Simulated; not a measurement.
# BP (F-43m): Na_B, q = +1, part 2 of 2

One charge state (+1) of a substitutional impurity in BP (F-43m), run in a cell of 54 host atoms with 1 B taken out and 1 Na put in.

Plane-wave PAW DFT, r2SCAN; relaxation and single points of a defect supercell at fixed charge in a uniform background.

So far: The structure; Relaxation, r2SCAN.

**2. Relaxation, r2SCAN (continued)**

Level of this step: plane-wave PAW DFT, r2SCAN; relaxation of all atoms of a defect supercell at fixed charge in a uniform background; PAW set soft_1.

The steps of the relaxation:

```
step  energy less that of the first step (eV)  largest force component (eV/Å)
   1                                   0.0000                          6.7818
   2                                  -6.1718                          3.0679
   3                                  -8.3389                          0.6987
   4                                  -8.4847                          0.1231
   5                                  -8.4900                          0.0326
   6                                  -8.4909                          0.0385
   7                                  -8.5043                          0.1799
   8                                  -8.5044                          0.2770
   9                                  -8.5145                          0.2147
  10                                  -8.5232                          0.0738
  11                                  -8.5246                          0.0428
  12                                  -8.5257                          0.0295
  13                                  -8.5260                          0.0199
  14                                  -8.5263                          0.0100
```

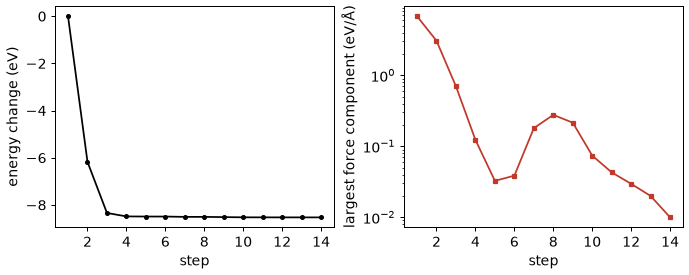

Energy and largest force along the relaxation.

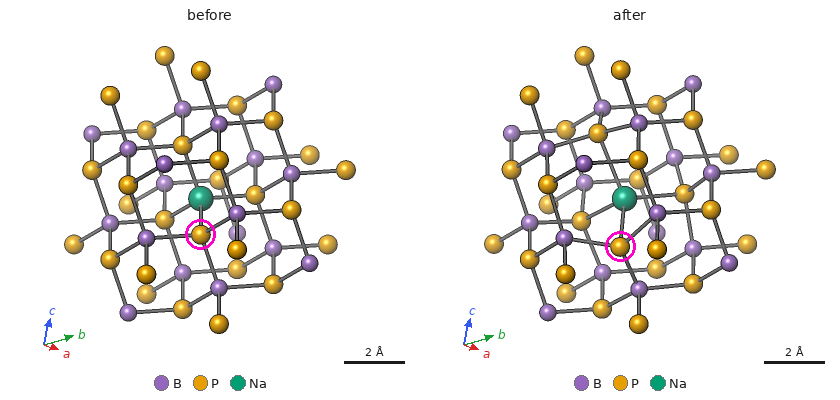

Before and after: the atoms that start within 5 Å of the centre. P40, which moves most, is ringed if it is among them.

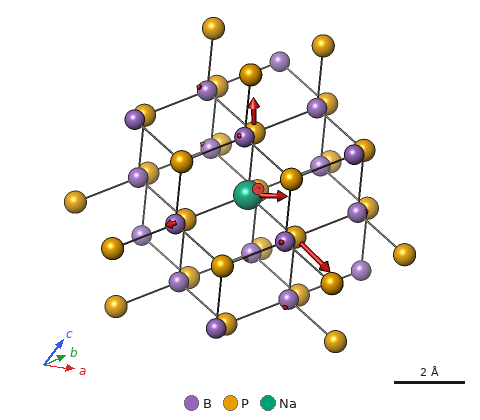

Displacements in the relaxation from the typed sites near the centre, exaggerated, the mean shift taken out; the longest in the cell stands for 0.65 Å.

The atoms that moved most (Å, from the sites as typed, ahead of the random displacement, the mean shift of all atoms taken out):

```
atom      dx      dy      dz  length
 P40  -0.398   0.357   0.367   0.649
 P24   0.244   0.207  -0.273   0.420
Na47   0.030   0.325   0.255   0.414
 P28   0.204  -0.239   0.178   0.361
 P22  -0.089  -0.109  -0.104   0.175
 B25   0.024  -0.051  -0.036   0.067
  B9  -0.034  -0.051   0.024   0.066
  B5  -0.035   0.022  -0.042   0.059
```

The largest force component ends at 0.0100 eV/Å, within the tolerance of 0.02 eV/Å. The energy fell by 8.53 eV, counted from the randomly displaced start.

Neighbours of Na47 at the end:

```
atom  distance (Å)
 P40         2.314
 P24         2.368
 P28         2.390
 P22         2.502
 B11         2.837
 B43         2.998
 B53         3.047
  B5         3.065
  B9         3.120
```

**3. Levels and charges at this geometry**

This run also reports how far each state near the gap is spread, and the spin density at the nuclei.

File qp1_M3.point/input.yaml:

```yaml
crystal:
  checkpoint: "../qp1_M3.relax.run"
  host: checkpoint
total_charge: 1
basis:
  ecutwfc: 500
  xc_grid: 2
hamiltonian:
  xc: r2scan
  pseudopotentials: { kind: paw, paw: { folder: soft_1 } }
kpoints:
  mp_grid: { grid: [2, 2, 2], shift: [0.5, 0.5, 0.5] }
magnetization:
  spin_polarized: true
  initial_magnetization: 3
  spin_locking: { lock_magnetization: hard }
scf:
  occupations: { method: fixed }
  max_iter: 60
output:
  forces: true
  eigenvalues: true
  charged_corrections:
    epsilon: 9.31
    static_epsilon: 9.42
    defect_position: [0.666667, 0.333333, 0.666667]
  eigenstates: { localisation: true }
  populations: true
  efg: {}
checkpoint:
  read: "../qp1_M3.relax.run"
  write: "../qp1_M3.point.run"
  compress: false
  write_wavefunctions: false
  write_every: 100000
```

The run is started by

```sh
$ dft run input.yaml --threads 4 --pin off --max-ram 7536MiB --backend cpu --events-out ev --progress --plain --runs-dir out
```

Numbers of over 12 decimals in the logs are rounded to 6 here.

The log of the run:

```text
[...]
crystal.checkpoint: the structure is that of <dir>, a `relax` run, at its step 14: its result, under r2scan at a charge of 1 e; 54 atoms read, 0 with a starting moment; crystal.structure_sha256 for this input is
[...]
Crystal: 54 atoms, lattice volume = 630.129 Å³
Basis set: ecut = 500 eV, 16049 PW (Γ), exchange–correlation on 144×144×144 points (8 copies of the dense FFT grid, shifted against one another)
Bands: 166, of which v1, the nominal top of the filled ones, is band 111 counted from 1 (110 counted from 0)
Symmetry: 1 space group operations
[...]
k-points: 4 of 8 (time reversal used)
[...]
Stability of the state it starts from, as read at its close in the collinear treatment: not read, because the mixer in use, unlike msr1, does not test its closes by its own steps (another_mixer); its run was given moments
Starting moments: Σ|m| = 3 μB on 54 of 54 sites; this step starts from the density that it was given
[...]
SCF iter   1: F=—  HF=-26085.354489 eV  |F-HF|=—  |Δ(HF+E_count)|=         —  Δρ=9.49e-7 (↑9.22e-7 ↓9.49e-7)  dr2=2.36e-8  dr2_τ=2.20e-10  dr2_m=6.33e-11  M=3.000 μB ∫|m|=3.134 μB  β_m=1.20  ethr=3.38e-11  ⟨swp⟩=3.4  Hψ=3123  notcnv=0
[...]
SCF iter   2: F=-26085.354489 eV  HF=-26085.354489 eV  |F-HF|=3.79e-9  |Δ(HF+E_count)|=   3.97e-9  Δρ=7.14e-7 (↑7.08e-7 ↓7.14e-7)  dr2=1.34e-8  dr2_τ=1.20e-10  dr2_m=4.17e-12  M=3.000 μB ∫|m|=3.134 μB  ethr=1.07e-11  ⟨swp⟩=2.5  Hψ=2250  notcnv=0
SCF 1 converged in 2 iterations: F = -26085.354489 eV  dr2 = 1.34e-8
[...]
this state was not tested for a lower state beside it, because the mixer in use, unlike msr1, does not test its closes by its own steps (another_mixer; see scf.mixing.algorithm and scf.lower_state_search)
SCF converged after 2 iterations
Magnetization: 3.0000 μB (112.0000 up, 109.0000 down)
Absolute magnetization: 3.1390 μB (∫|ρ↑−ρ↓|, with the PAW one-centre terms)
[...]
Per-site moments (μB) at R_I (Å): [(-0.000329236, 0.807250), (0.035963, 0.801749), (0.00027581, 0.807979), [... 51 left out ...]
Free energy (F): -26085.354489 eV
[...]
Internal energy: -26085.354489 eV  (E = F + TS)
E sigma→0 (E₀):  -26085.354489 eV
Fermi energy:    9.516890 (↑ 9.637521, ↓ 8.732719) eV
[...]
--- Forces (eV/Å), atoms counted from 1 ---
  atom   1  B     -0.00249189    -0.00064300    -0.00091499
  atom   2  P      0.00002022     0.00528344    -0.00094669
  [... 19 atoms left out ...]
  atom  22  P      0.00711238     0.00283100    -0.00037470
  [... 1 atom left out ...]
  atom  24  P     -0.00621154     0.00007758     0.00221012
  [... 3 atoms left out ...]
  atom  28  P     -0.00275107     0.00423445    -0.00086237
  atom  29  B      0.00118245     0.00282403     0.00383078
  [... 10 atoms left out ...]
  atom  40  P      0.00461308     0.00049685    -0.00373402
  atom  41  B      0.00220421    -0.00308403     0.00321415
  [... 1 atom left out ...]
  atom  43  B      0.00002013     0.00026386    -0.00571923
  [... 1 atom left out ...]
  atom  45  B      0.00325474     0.00305422    -0.00254762
  [... 1 atom left out ...]
  atom  47  Na    -0.00414190     0.00120489     0.00968161
  [... 5 atoms left out ...]
  atom  53  B     -0.00239996    -0.00405440    -0.00125182
  [... 1 atom left out ...]
  max |Σ_I F_I| component: 5.74e-3 eV/Å
--- PAW observables at the nuclei: V_zz in 10²¹ V/m², potentials from the cell's mean, atoms counted from 1 ---
  [... 42 lines on atoms farther from the defect left out ...]
  atom  22  P  V_zz =    -1.560037   η = 0.2130   by run symmetry: allowed
            electrostatic potential = -1495.904271 V   contact ρ = 16085.436815 e/Å³   contact ρ_s (e/Å³): all electrons +1.235673, valence +1.122399
  [... 2 lines on atoms farther from the defect left out ...]
  atom  24  P  V_zz =    +0.865325   η = 0.4292   by run symmetry: allowed
[...]
atom  28  P  V_zz =    +0.970490   η = 0.1617   by run symmetry: allowed
[...]
atom  29  B  V_zz =    +0.120301   η = 0.3791   by run symmetry: allowed
[...]
atom  40  P  V_zz =    -0.693179   η = 0.9337   by run symmetry: allowed
[...]
atom  41  B  V_zz =    +0.141033   η = 0.2943   by run symmetry: allowed
[...]
atom  43  B  V_zz =    +0.184600   η = 0.6645   by run symmetry: allowed
[...]
atom  45  B  V_zz =    +0.131507   η = 0.3436   by run symmetry: allowed
[...]
atom  47  Na V_zz =    -0.466750   η = 0.9562   by run symmetry: allowed
[...]
atom  53  B  V_zz =    +0.169911   η = 0.5927   by run symmetry: allowed
[...]
--- Charged-cell corrections in eV (Makov–Payne, q = +1.000 e, ε = 9.310 of the electrons, 9.420 with the ions) ---
[...]
E_corr1          = +0.260537  (monopole, q²α_M/2εL)
  F Makov-Payne    = n/a  (the rows are of the electrons' constant alone; dft place-levels tells what screens the charge)
[...]
--- Band table (eV; the first three rows and the last of 8) ---
[...]
[... further k-points left out ...]
--- Löwdin populations: 54 sites ---
  site symbol       q [e]    m [muB]
     0      B      3.6311     0.0002
     1      P      4.2365     0.0417
  [... 19 atoms left out ...]
    21      P      4.6014     0.4047
  [... 1 atom left out ...]
    23      P      4.5416     0.5294
  [... 3 atoms left out ...]
    27      P      4.5493     0.5151
    28      B      3.6386     0.0494
  [... 10 atoms left out ...]
    39      P      4.5090     0.5282
    40      B      3.6327     0.0358
  [... 1 atom left out ...]
    42      B      3.6432     0.0155
  [... 1 atom left out ...]
    44      B      3.6341     0.0381
  [... 1 atom left out ...]
    46     Na      8.2917     0.0248
  [... 5 atoms left out ...]
    52      B      3.6408     0.0184
  [... 1 atom left out ...]
  spilling = 0.008304 (of n_electrons = 221.000000)
```

Run time: 22 s. Hardware: 4 threads of Intel Xeon 6975P-C (Granite Rapids), shared host; peak memory 3.1 GiB; 86 s of CPU time.

From eigenstates.tsv, first k-point; energies on the run's zero. The participation number counts the atoms that a state is spread over, of 54; bands count from 0.

```
spin  band  energy (eV)  occupation  participation  largest share on  share
down   103        7.854        1.00           38.2                B5   0.05
down   104        7.966        1.00           46.2               P50   0.03
down   105        7.996        1.00           46.6               B11   0.03
down   106        8.019        1.00           42.5               P48   0.04
down   107        8.712        1.00           42.7               P48   0.03
down   108        8.733        1.00           43.3               P48   0.03
down   109        9.786        0.00           10.0               P22   0.28
down   110       10.299        0.00           17.5               P40   0.18
down   111       10.385        0.00           14.1               P24   0.18
down   112       11.248        0.00           48.1               P40   0.04
down   113       11.251        0.00           48.7               P24   0.04
  up   106        7.926        1.00           40.6               P22   0.05
  up   107        8.568        1.00           39.3               P28   0.05
  up   108        8.592        1.00           39.4               P40   0.07
  up   109        9.055        1.00           11.4               P22   0.26
  up   110        9.535        1.00           21.1               P40   0.15
  up   111        9.637        1.00           17.0               P24   0.15
  up   112       11.178        0.00           50.3               P44   0.03
  up   113       11.181        0.00           49.2               P24   0.03
  up   114       11.205        0.00           50.7               P50   0.03
  up   115       11.491        0.00           44.1               P48   0.03
  up   116       11.531        0.00           43.2               P30   0.04
```

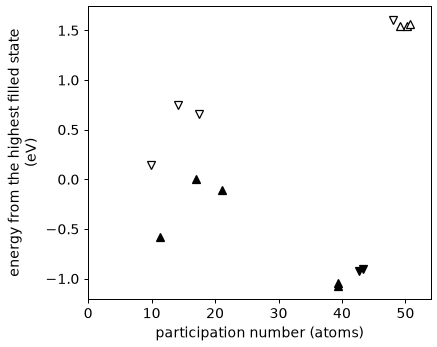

States next to the filling edge at the first k-point: energy against spread. Filled marks are occupied, open marks empty; triangles up and down are the spins.

Under r2SCAN at the first k-point of a 2×2×2 shifted mesh, the highest filled state is spin up, spread over 17 of 54 atoms, and the lowest empty one, 0.15 eV above it, is spin down, spread over 10 of 54 atoms.

Valence electrons by atom (Löwdin), nearest atoms first, with the excess over far atoms of the same element, which can also hold differences between inequivalent host sites (the log counts sites from 0):

```
atom  distance from the centre (Å)  electrons  excess
Na47                          0.41      8.292       -
 P22                          2.14      4.601   0.339
 P28                          2.33      4.549   0.287
 P24                          2.38      4.542   0.280
 P40                          2.61      4.509   0.247
 B41                          3.21      3.633   0.005
 B29                          3.21      3.639   0.011
 B45                          3.22      3.634   0.006
```

The largest moments in the atoms' spheres: P40 0.16, P24 0.16, P28 0.16, P22 0.13, Na47 0.06, P32 0.04 μB.

Contact couplings A = (2/3) μ0 ge μB gN μN ρs / (2S h), for each element's most abundant magnetic isotope:

```
atom  isotope  distance from the centre (Å)  contact spin density (e/Å³)  A (MHz)
 P40      31P                          2.61                         2.11    188.6
 P24      31P                          2.38                         1.29    115.6
 P22      31P                          2.14                         1.24    110.5
 P28      31P                          2.33                         1.23    109.9
  P2      31P                          4.93                        0.665     59.5
 P16      31P                          4.94                        0.636     56.9
Na47     23Na                          0.41                        0.973     56.9
 P32      31P                          4.94                        0.598     53.5
  P4      31P                          4.92                        0.472     42.2
 P20      31P                          4.93                        0.463     41.5
```

From the caveats of place-levels on the r2SCAN run of this state at a 2×2×2 shifted mesh, each cut to its opening words:

- charge +1 (3 μB): it parts from the run at its places by a charge that spreads by about 1.4 Å along one vector (1.4 Å or more is wide), by its potential at epsilon 9.31, taken [...]
- charge +1 (3 μB): its alignment with the host at atomic sites is doubtful: the mean over the far sites moves by -0.1215 eV from their farther parts to their nearer, more than [...]
- charge +1 (3 μB): its moments are held at its close (magnetization.spin_locking), by a field of 0.097 eV a Bohr magneton, and its energy and levels are of the state that this [...]
- charge +1 (3 μB): flagged: stability check not made

**4. Summary of results**

* charge: +1
* total moment: 3.00 μB, locked in the input
* energy over the lowest state of this charge, uncorrected: 0.40 eV
* energy gained in the first finished relaxation of this state as set up: 8.53 eV, from the randomly displaced start
* largest displacement from the ideal sites: 0.65 Å
* neighbours of Na47: P 2.31, P 2.37, P 2.39, P 2.50, B 2.84, B 3.00, B 3.05 Å
* correction by place-levels, image charge and alignment (r2SCAN): 0.20 eV
* move of Na47 off its site: 0.41 Å
* highest filled state at the first k-point: spin up, spread over 17 of 54 atoms
* lowest empty state at the first k-point: 0.15 eV above it, spin down, spread over 10 of 54 atoms
* largest contact hyperfine coupling: 189 MHz (31P, P40)

At charge +1 the cell relaxes by 8.53 eV from its start (a figure that depends in part on that start) in its first finished relaxation; after the last one (r2SCAN) atoms stand up to 0.65 Å from the ideal sites; at the first k-point the highest filled state is spread over 17 of 54 atoms and the lowest empty one lies 0.15 eV above it. place-levels (r2SCAN) holds charge +1 at 1 μB (lowest) and 3 μB (0.43 eV over the lowest), and puts (+1/0) at 0.37 eV above the valence top, with a gap of 1.41 eV. Another run of this charge, with another spin or start, lies 0.40 eV lower under r2SCAN at a 2×2×2 shifted mesh, so this is not the ground state. The energy fell by 8.526 eV from the randomly displaced start; against the sites as typed, P40 ends farthest off, by 0.65 Å, once the mean shift is taken out. What this leaves open: r2SCAN makes the gap too small and tends to spread out bound carriers.

[Logs are printed without paths, hosts, clocks, repeated set-up lines and the standing remarks that a program may print on its own settings, such as how far it seeks lower states.]

[Hosts, paths, dates, database ids (printed as entryN), source tags and the programs' standing remarks are cut or masked in the printed files.]

[A defect's name tells the site on which it was built; relaxed atoms can leave that site.]

[For some hosts the program warned that the k-mesh of the response run may be too coarse for force constants and the static dielectric constant; such warnings are not shown here.]
